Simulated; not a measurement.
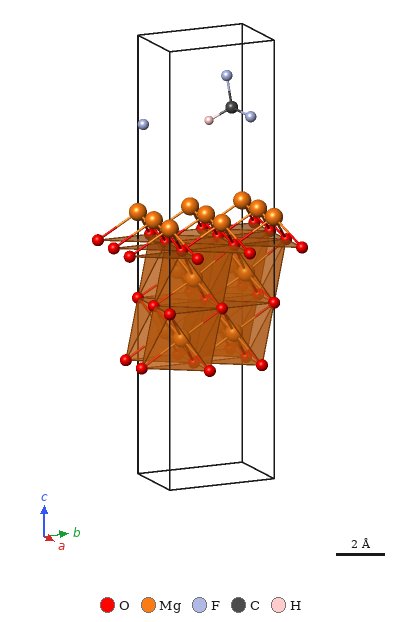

Fig. 1: The input geometry (polyhedral view of the cell of the calculation, with the vacuum cut short, seen slightly off an axis; polyhedra are completed across the faces of the cell). An atom can appear more than once, as a periodic image.

**Single-point calculation, with input and output: Mg12HCO12F3 (part 1 of 2)**

The run: single-point calculation of Mg12HCO12F3 (slab, 29 atoms in the cell). Method and program: DFT PBE+D3(BJ), scalar-relativistic, plane waves, PAW, no spin polarisation.

The structure derives from an entry of the Crystallography Open Database. It belongs to a series of runs on one base structure; here: the whole at its places in the relaxed adsorbed structure. Figures and captions count atoms from 1; the log counts them from 0 in places.

**Input file**
```yaml
crystal:
  lattice:
    - [5.9506164706, 0.0, 0.0]
    - [-2.9753082353, 5.1533850317, 0.0]
    - [0.0, 0.0, 26.3136225033]
  atoms:
    - { symbol: O, position: [0.1666666667, 0.3333333333, 0.3040250349] }
    - { symbol: O, position: [0.1666666667, 0.8333333333, 0.3040250349] }
    - { symbol: O, position: [0.6666666667, 0.3333333333, 0.3040250349] }
    - { symbol: O, position: [0.6666666667, 0.8333333333, 0.3040250349] }
    - { symbol: Mg, position: [0.3333333333, 0.1666666667, 0.350186087] }
    - { symbol: Mg, position: [0.3333333333, 0.6666666667, 0.350186087] }
    - { symbol: Mg, position: [0.8333333333, 0.1666666667, 0.350186087] }
    - { symbol: Mg, position: [0.8333333333, 0.6666666667, 0.350186087] }
    - { symbol: O, position: [0.5, 0.5, 0.3963471392] }
    - { symbol: O, position: [0.5, 0.0, 0.3963471392] }
    - { symbol: O, position: [0.0, 0.5, 0.3963471392] }
    - { symbol: O, position: [0.0, 0.0, 0.3963471392] }
    - { symbol: Mg, position: [0.6666283933, 0.3333580819, 0.4388482161] }
    - { symbol: Mg, position: [0.6666394326, 0.8332715997, 0.4388637346] }
    - { symbol: Mg, position: [0.1667180726, 0.3333531162, 0.4388545838] }
    - { symbol: Mg, position: [0.166653941, 0.8333353869, 0.4388407423] }
    - { symbol: O, position: [0.8331954132, 0.6667096718, 0.4902275491] }
    - { symbol: O, position: [0.8332103218, 0.1664853282, 0.4905007836] }
    - { symbol: O, position: [0.3334774793, 0.6667043665, 0.4903711259] }
    - { symbol: O, position: [0.3333100955, 0.1666721818, 0.4905485648] }
    - { symbol: Mg, position: [-7.41652e-05, 0.500279752, 0.5333283902] }
    - { symbol: Mg, position: [-0.0002654971, -0.0004598798, 0.5335488583] }
    - { symbol: Mg, position: [0.5003497938, 0.5003000173, 0.533557354] }
    - { symbol: Mg, position: [0.4997951554, -0.0002649825, 0.5336699049] }
    - { symbol: F, position: [0.3936271366, 0.9611292053, 0.6786091214] }
    - { symbol: C, position: [0.1377125025, 0.857527081, 0.6890054327] }
    - { symbol: F, position: [0.0656189628, 1.0313690101, 0.6747717087] }
    - { symbol: F, position: [0.1032901815, 0.8205328404, 0.7394319955] }
    - { symbol: H, position: [0.0234448745, 0.673922268, 0.6682547196] }
basis:
  ecutwfc: 420
kpoints:
  mp_grid: { grid: [3, 3, 1] }
hamiltonian:
  xc: pbe
  dispersion: d3bj
scf:
  occupations: { method: gaussian, width: 0.05 }
output:
  forces: true
  eigenvalues: true
  write_density: true
  volumetric_format: npy
efield:
  axis: 3
  dipole_correction: true
  ramp_width: 0.04
```

Run as:
```bash
dft run input.yaml --threads 4 --pin off --max-ram 10240MiB --backend cpu --events-out ev --progress --plain --runs-dir out
```

**What the program printed**
```
Engine: dft, aarch64-unknown-linux-gnu
Pseudopotentials: kind: paw
Pseudopotential: O, paw, valence charge 6, recommended cutoff 420 eV (normal), O.paw
Pseudopotential: Mg, paw, valence charge 10, recommended cutoff 420 eV (normal), Mg.paw
Pseudopotential: F, paw, valence charge 7, recommended cutoff 420 eV (normal), F.paw
Pseudopotential: C, paw, valence charge 4, recommended cutoff 420 eV (normal), C.paw
Pseudopotential: H, paw, valence charge 1, recommended cutoff 420 eV (normal), H.paw
Functional definition: PBE
  parameter kappa = 0.804
  parameter beta = 0.06672455060314922
  exchange = pbe_x(kappa = kappa, mu = beta*pi^2/3)
  correlation = pbe_c(beta = beta)
Crystal: 29 atoms, lattice volume = 806.929 Å³
Basis set: ecut = 420 eV, 15723 PW (Γ), exchange–correlation on 80×80×360 points (8 copies of the dense FFT grid, shifted against one another)
Bands: 138, of which v1, the nominal top of the filled ones, is band 109 counted from 1 (108 counted from 0)
Symmetry: 1 space group operations
Space group: P1 (ITA 1), of the structure as read, at distance tolerance 9.3e-5 Å
k-points: 5 of 9 (time reversal used)
Non-local potential: O, projectors of the file, l = 0: 2, l = 1: 2, l = 2: 1
Non-local potential: Mg, projectors of the file, l = 0: 3, l = 1: 2, l = 2: 1
Non-local potential: F, projectors of the file, l = 0: 2, l = 1: 2, l = 2: 1
Non-local potential: C, projectors of the file, l = 0: 2, l = 1: 2, l = 2: 1
Non-local potential: H, projectors of the file, l = 0: 2, l = 1: 1
PAW form: soft (Blöchl's): semilocal exchange-correlation on the pseudo side does not see the compensation charge
PAW one-centre angular grid: O, 110 points (default); XC on 64 Gauss nodes
PAW one-centre angular grid: Mg, 110 points (default); XC on 64 Gauss nodes
PAW one-centre angular grid: F, 110 points (default); XC on 64 Gauss nodes
PAW one-centre angular grid: C, 110 points (default); XC on 64 Gauss nodes
PAW one-centre angular grid: H, 110 points (default); XC on 64 Gauss nodes
Initial density: superposition of atomic densities (neutral atoms: chi_scale 0, normalization atom), corrected by the library's trained network
Initial wavefunctions: pseudopotential atomic-orbital guess
Functional: x = pbe(κ = 0.804, μ = 0.2195149727645171), c = pbe(β = 0.06672455060314922)
SCF iter   1: F=—  HF=-32604.941477 eV  |F-HF|=—  |Δ(HF+E_count)|=         —  Δρ=2.09e-2  dr2=4.55e1  ethr=1.77e-3  p=0.536 e·Å  D=1.20e-1 V/Å  ΔV_dip=-3.16 eV  dr2_dipole=1.79e1  V_vac-E_F(+/−)=6.41/9.57 eV  ⟨swp⟩=8.8  Hψ=3437  notcnv=0  defer=91
efield: sawtooth ramp at fractional position 0.0017 (placed from the atoms, in the widest stretch of the axis that holds none; the zero of the levels goes with the place), width 0.0400; the density the first Hamiltonian is built on has a dipole p = 0.536 e·Å; the dipole correction subtracts the counter field D = 1.20e-1 V/Å, which shifts the + side's vacuum level by -3.16 eV against the − side's; the planar-averaged density in the ramp window peaks in size at 2.5e-5 e/Å³
preconditioner: auto → LDOS  [insulator: Δε(μ)=0.258 eV  Ē_g=13.330 eV  σ=0.050 eV  W_gap=0.83  n_scr=138 (ndim 8)  ℏωp=14.1 eV  f_vac=0.580  D(μ)=9.42/eV (n_scr^D=54)  ε∞_Penn≈2.1  β→1.0]
SCF iter   2: F=—  HF=-32772.508370 eV  |F-HF|=—  |Δ(HF+E_count)|=    1.68e2  Δρ=2.17e-1  dr2=7.28e3  ethr=1.77e-3  p=3.160 e·Å  D=7.09e-1 V/Å  ΔV_dip=-18.65 eV  dr2_dipole=5.96e3  V_vac-E_F(+/−)=-2.51/16.14 eV  ⟨swp⟩=8.6  Hψ=1765  notcnv=0  defer=104  recentre
SCF iter   3: F=—  HF=-32604.104270 eV  |F-HF|=—  |Δ(HF+E_count)|=    1.68e2  Δρ=3.69e-3  dr2=3.12e0  ethr=1.77e-3  p=0.625 e·Å  D=1.40e-1 V/Å  ΔV_dip=-3.69 eV  dr2_dipole=1.30e0  V_vac-E_F(+/−)=6.01/9.70 eV  ⟨swp⟩=4.2  Hψ=1573  notcnv=0  defer=101
SCF iter   4: F=—  HF=-32604.047175 eV  |F-HF|=—  |Δ(HF+E_count)|=   5.71e-2  Δρ=2.71e-3  dr2=2.05e0  ethr=1.43e-3  p=0.472 e·Å  D=1.06e-1 V/Å  ΔV_dip=-2.78 eV  dr2_dipole=1.12e0  V_vac-E_F(+/−)=6.96/9.75 eV  ⟨swp⟩=2.2  Hψ=814  notcnv=0  defer=100
SCF iter   5: F=—  HF=-32604.133604 eV  |F-HF|=—  |Δ(HF+E_count)|=   8.64e-2  Δρ=1.45e-2  dr2=1.07e1  ethr=9.39e-4  p=0.435 e·Å  D=9.75e-2 V/Å  ΔV_dip=-2.56 eV  dr2_dipole=2.76e0  V_vac-E_F(+/−)=7.29/9.86 eV  ⟨swp⟩=1.6  Hψ=802  notcnv=0  defer=98  recentre
SCF iter   6: F=—  HF=-32604.179889 eV  |F-HF|=—  |Δ(HF+E_count)|=   4.63e-2  Δρ=7.46e-3  dr2=6.59e0  ethr=9.39e-4  p=0.368 e·Å  D=8.25e-2 V/Å  ΔV_dip=-2.17 eV  dr2_dipole=3.34e0  V_vac-E_F(+/−)=7.73/9.90 eV  ⟨swp⟩=2.0  Hψ=669  notcnv=0  defer=98
SCF iter   7: F=—  HF=-32604.072316 eV  |F-HF|=—  |Δ(HF+E_count)|=   1.08e-1  Δρ=4.93e-3  dr2=2.64e0  ethr=9.39e-4  p=0.407 e·Å  D=9.13e-2 V/Å  ΔV_dip=-2.40 eV  dr2_dipole=1.53e0  V_vac-E_F(+/−)=7.57/9.97 eV  ⟨swp⟩=1.0  Hψ=795  notcnv=0  defer=98
SCF iter   8: F=—  HF=-32604.057189 eV  |F-HF|=—  |Δ(HF+E_count)|=   1.51e-2  Δρ=1.16e-2  dr2=9.77e0  ethr=9.39e-4  p=0.483 e·Å  D=1.08e-1 V/Å  ΔV_dip=-2.85 eV  dr2_dipole=2.73e0  V_vac-E_F(+/−)=7.20/10.05 eV  ⟨swp⟩=1.4  Hψ=583  notcnv=0  defer=98  recentre
SCF iter   9: F=—  HF=-32603.963945 eV  |F-HF|=—  |Δ(HF+E_count)|=   9.32e-2  Δρ=1.60e-3  dr2=3.51e-1  ethr=9.39e-4  p=0.519 e·Å  D=1.16e-1 V/Å  ΔV_dip=-3.06 eV  dr2_dipole=2.88e-1  V_vac-E_F(+/−)=6.94/10.01 eV  ⟨swp⟩=1.6  Hψ=799  notcnv=0  defer=99
SCF iter  10: F=—  HF=-32603.978149 eV  |F-HF|=—  |Δ(HF+E_count)|=   1.42e-2  Δρ=9.65e-3  dr2=7.31e0  ethr=1.61e-4  p=0.640 e·Å  D=1.44e-1 V/Å  ΔV_dip=-3.78 eV  dr2_dipole=2.31e0  V_vac-E_F(+/−)=6.30/10.08 eV  ⟨swp⟩=3.8  Hψ=687  notcnv=0  defer=101  recentre
SCF iter  11: F=—  HF=-32603.938513 eV  |F-HF|=—  |Δ(HF+E_count)|=   3.96e-2  Δρ=2.81e-3  dr2=5.93e-1  ethr=1.61e-4  p=0.632 e·Å  D=1.42e-1 V/Å  ΔV_dip=-3.73 eV  dr2_dipole=1.11e-1  V_vac-E_F(+/−)=6.33/10.06 eV  ⟨swp⟩=1.6  Hψ=798  notcnv=0  defer=101
SCF iter  12: F=—  HF=-32603.932408 eV  |F-HF|=—  |Δ(HF+E_count)|=   6.11e-3  Δρ=4.47e-3  dr2=1.58e0  ethr=1.61e-4  p=0.723 e·Å  D=1.62e-1 V/Å  ΔV_dip=-4.27 eV  dr2_dipole=4.88e-1  V_vac-E_F(+/−)=5.80/10.07 eV  ⟨swp⟩=2.8  Hψ=622  notcnv=0  defer=101  recentre
SCF iter  13: F=—  HF=-32603.927713 eV  |F-HF|=—  |Δ(HF+E_count)|=   4.69e-3  Δρ=2.93e-3  dr2=7.03e-1  ethr=1.61e-4  p=0.718 e·Å  D=1.61e-1 V/Å  ΔV_dip=-4.24 eV  dr2_dipole=1.94e-1  V_vac-E_F(+/−)=5.83/10.07 eV  ⟨swp⟩=1.2  Hψ=796  notcnv=0  defer=104
SCF iter  14: F=—  HF=-32603.929220 eV  |F-HF|=—  |Δ(HF+E_count)|=   1.51e-3  Δρ=4.59e-3  dr2=1.68e0  ethr=1.61e-4  p=0.820 e·Å  D=1.84e-1 V/Å  ΔV_dip=-4.84 eV  dr2_dipole=6.19e-1  V_vac-E_F(+/−)=5.24/10.08 eV  ⟨swp⟩=2.4  Hψ=649  notcnv=0  defer=104  recentre
SCF iter  15: F=—  HF=-32603.921152 eV  |F-HF|=—  |Δ(HF+E_count)|=   8.07e-3  Δρ=1.16e-3  dr2=1.29e-1  ethr=1.61e-4  p=0.813 e·Å  D=1.82e-1 V/Å  ΔV_dip=-4.80 eV  dr2_dipole=5.17e-2  V_vac-E_F(+/−)=5.25/10.05 eV  ⟨swp⟩=1.0  Hψ=795  notcnv=0  defer=105
SCF iter  16: F=—  HF=-32603.920550 eV  |F-HF|=—  |Δ(HF+E_count)|=   6.02e-4  Δρ=6.44e-4  dr2=3.78e-2  ethr=5.94e-5  p=0.821 e·Å  D=1.84e-1 V/Å  ΔV_dip=-4.85 eV  dr2_dipole=1.46e-2  V_vac-E_F(+/−)=5.22/10.06 eV  ⟨swp⟩=1.0  Hψ=577  notcnv=0  defer=105
SCF iter  17: F=—  HF=-32603.920354 eV  |F-HF|=—  |Δ(HF+E_count)|=   1.96e-4  Δρ=1.12e-4  dr2=2.09e-4  ethr=1.73e-5  p=0.825 e·Å  D=1.85e-1 V/Å  ΔV_dip=-4.87 eV  dr2_dipole=4.30e-5  V_vac-E_F(+/−)=5.20/10.07 eV  ⟨swp⟩=1.0  Hψ=577  notcnv=0  defer=105
SCF iter  18: F=—  HF=-32603.920374 eV  |F-HF|=—  |Δ(HF+E_count)|=   2.06e-5  Δρ=5.42e-5  dr2=5.02e-5  ethr=9.59e-8  p=0.826 e·Å  D=1.85e-1 V/Å  ΔV_dip=-4.87 eV  dr2_dipole=1.07e-5  V_vac-E_F(+/−)=5.19/10.07 eV  ⟨swp⟩=2.0  Hψ=799  notcnv=0  defer=105
SCF iter  19: F=—  HF=-32603.920780 eV  |F-HF|=—  |Δ(HF+E_count)|=   4.06e-4  Δρ=3.87e-5  dr2=1.79e-5  ethr=2.30e-8  p=0.826 e·Å  D=1.85e-1 V/Å  ΔV_dip=-4.87 eV  dr2_dipole=1.66e-6  V_vac-E_F(+/−)=5.19/10.07 eV  ⟨swp⟩=2.0  Hψ=813  notcnv=0  defer=105
SCF iter  20: F=—  HF=-32603.920784 eV  |F-HF|=—  |Δ(HF+E_count)|=   3.87e-6  Δρ=2.49e-5  dr2=6.64e-6  ethr=8.22e-9  p=0.826 e·Å  D=1.85e-1 V/Å  ΔV_dip=-4.87 eV  dr2_dipole=1.46e-7  V_vac-E_F(+/−)=5.20/10.07 eV  ⟨swp⟩=2.0  Hψ=860  notcnv=0  defer=105
SCF iter  21: F=—  HF=-32603.920786 eV  |F-HF|=—  |Δ(HF+E_count)|=   2.59e-6  Δρ=1.81e-5  dr2=5.24e-6  ethr=3.05e-9  p=0.826 e·Å  D=1.85e-1 V/Å  ΔV_dip=-4.87 eV  dr2_dipole=7.95e-7  V_vac-E_F(+/−)=5.19/10.07 eV  ⟨swp⟩=2.0  Hψ=878  notcnv=0  defer=105
SCF iter  22: F=—  HF=-32603.920788 eV  |F-HF|=—  |Δ(HF+E_count)|=   1.79e-6  Δρ=8.95e-6  dr2=2.82e-6  ethr=2.40e-9  p=0.826 e·Å  D=1.85e-1 V/Å  ΔV_dip=-4.87 eV  dr2_dipole=6.87e-7  V_vac-E_F(+/−)=5.19/10.07 eV  ⟨swp⟩=2.0  Hψ=850  notcnv=0  defer=105
SCF iter  23: F=—  HF=-32603.920789 eV  |F-HF|=—  |Δ(HF+E_count)|=   7.05e-7  Δρ=5.53e-6  dr2=6.49e-7  ethr=1.29e-9  p=0.826 e·Å  D=1.85e-1 V/Å  ΔV_dip=-4.87 eV  dr2_dipole=5.50e-8  V_vac-E_F(+/−)=5.19/10.07 eV  ⟨swp⟩=2.0  Hψ=761  notcnv=0  defer=105
SCF iter  24: F=—  HF=-32603.920789 eV  |F-HF|=—  |Δ(HF+E_count)|=   1.13e-7  Δρ=5.22e-6  dr2=3.60e-7  ethr=2.98e-10  p=0.826 e·Å  D=1.85e-1 V/Å  ΔV_dip=-4.87 eV  dr2_dipole=7.07e-9  V_vac-E_F(+/−)=5.19/10.07 eV  ⟨swp⟩=2.0  Hψ=851  notcnv=0  defer=105
SCF iter  25: F=—  HF=-32603.920789 eV  |F-HF|=—  |Δ(HF+E_count)|=   1.02e-7  Δρ=4.61e-6  dr2=2.10e-7  ethr=1.65e-10  p=0.826 e·Å  D=1.85e-1 V/Å  ΔV_dip=-4.87 eV  dr2_dipole=5.42e-9  V_vac-E_F(+/−)=5.19/10.07 eV  ⟨swp⟩=2.0  Hψ=866  notcnv=0  defer=105
SCF iter  26: F=-32603.920789 eV  HF=-32603.920789 eV  |F-HF|=1.70e-7  |Δ(HF+E_count)|=   1.67e-7  Δρ=2.40e-6  dr2=5.64e-8  ethr=4.59e-11  p=0.826 e·Å  D=1.85e-1 V/Å  ΔV_dip=-4.87 eV  dr2_dipole=6.83e-9  V_vac-E_F(+/−)=5.19/10.07 eV  ⟨swp⟩=20.8  Hψ=4744  notcnv=0
SCF 1 converged in 26 iterations: F = -32603.920789 eV  dr2 = 5.64e-8
  greatest PAW one-centre occupation: 1.000 electrons in one spin orbital (limit 2), on the Mg atom at site 13 (counted from 0), in its partial waves of l = 0
```

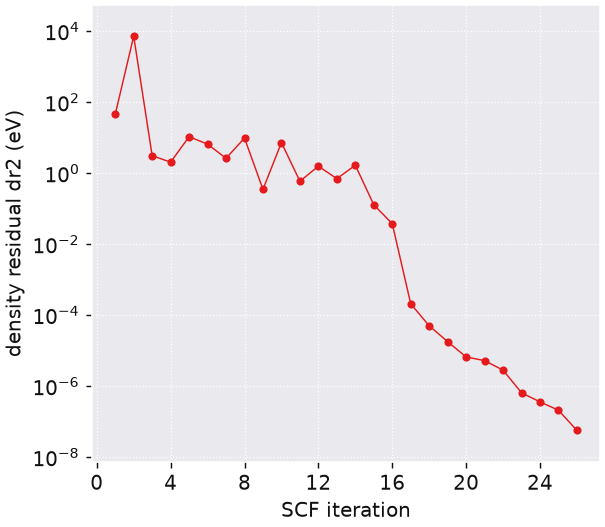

Fig. 2: Convergence of the self-consistent field: density residual dr2 against the SCF iteration. The residual falls unevenly and jumps up by a factor of two or more 6 times on the way down.

```
SCF converged after 26 iterations
Free energy (F): -32603.920789 eV
Harris-Foulkes:  -32603.920789 eV  (|F-HF|=1.70e-7)
Internal energy: -32603.886810 eV  (E = F + TS)
E sigma→0 (E₀):  -32603.903800 eV
Entropy (-TS):   -0.033979 eV (-1.172 meV/atom)
Fermi energy:    -1.505450 eV
Dipole field:    D = 0.185137 V/Å  (p = 0.825595 e·Å, saw-weighted, corrected)
Work function:   Φ+ = 5.1951 eV   Φ− = 10.0667 eV
Levels:          The Fermi level and band energies are counted from a zero that moves with the ramp; work functions are not
--- Per-component energies (eV) ---
  E_band       = -6087.941671
  E_kinetic    = 3754.144948
  E_local      = -262621.505252  (includes V_loc(G=0)·N_el)
  E_nonlocal   = 1966.325273
  E_hartree    = 126832.991728
  E_xc         = -1539.809308
  E_vxc        = -1969.991043  (∫ρ·V_xc dr)
  E_paw        = -6097.499970  (= ΣΔE_a)
  E_vpaw       = -952.226748  (= ΣTr[D̂ρ^β])
  E_aug_tail   = 0.033996  (compensation charges beyond the density's cutoff)
  E_efield     = 0.076424  (sawtooth field / dipole correction)
  E_vefield    = 69.239706  (∫n·V_field dr)
  E_ewald      = 105106.514587
  E_disp       = -5.159236  (pairwise vdW)
  E_smearing   = -0.033979  (= −TS)
  E_closure    = -0.000000  (closes the sum)
  Σ components = -32603.920789   (vs F -32603.920789, Δ=0.00e0)
```

Time and hardware: the PBE+D3(BJ) single point behind this (29 atoms in its input) needed 29 s of wall time on 4 threads of Arm Neoverse V2, with a peak memory of 2.1 GiB. The host was shared with other jobs. The program was a development build.
